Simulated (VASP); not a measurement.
# Neighbours in CoO, shell by shell

CoO (space group R3̄m, No. 166); a = 2.827 Å and c = 7.995 Å. This is the relaxed structure, by PBE in VASP.

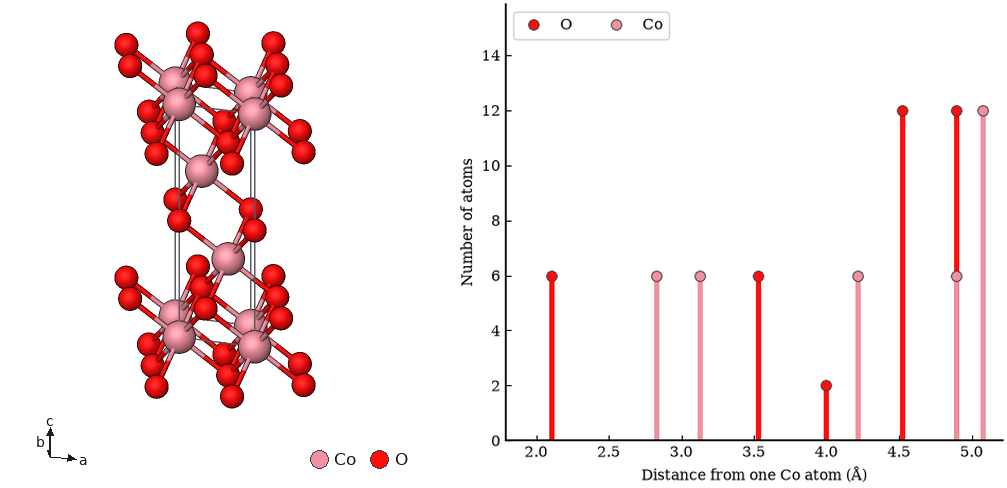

Counting outward from one Co, the atoms come in shells: 6 O at 2.11 Å, 6 Co at 2.83 Å, 6 Co at 3.12 Å and 6 O at 3.53 Å. These are the distances at which a pair distribution function of the crystal peaks. The nearest other Co atoms lie 2.83 Å away, 1.34 times as far as the first shell.

| distance (Å) | element | atoms |
| --- | --- | --- |
| 2.107 | O | 6 |
| 2.827 | Co | 6 |
| 3.125 | Co | 6 |
| 3.526 | O | 6 |
| 3.997 | O | 2 |
| 4.214 | Co | 6 |
| 4.519 | O | 12 |
| 4.896 | O | 12 |
| 4.897 | Co | 6 |
| 5.074 | Co | 12 |

The run (VASP, cell relaxation, PBE, spin-polarised, CoO, 4 atoms, k-mesh 14×14×14, cutoff 520 eV) took 2.9 min on 8 MPI ranks of AMD EPYC 7R43 (Zen 3), shared host.
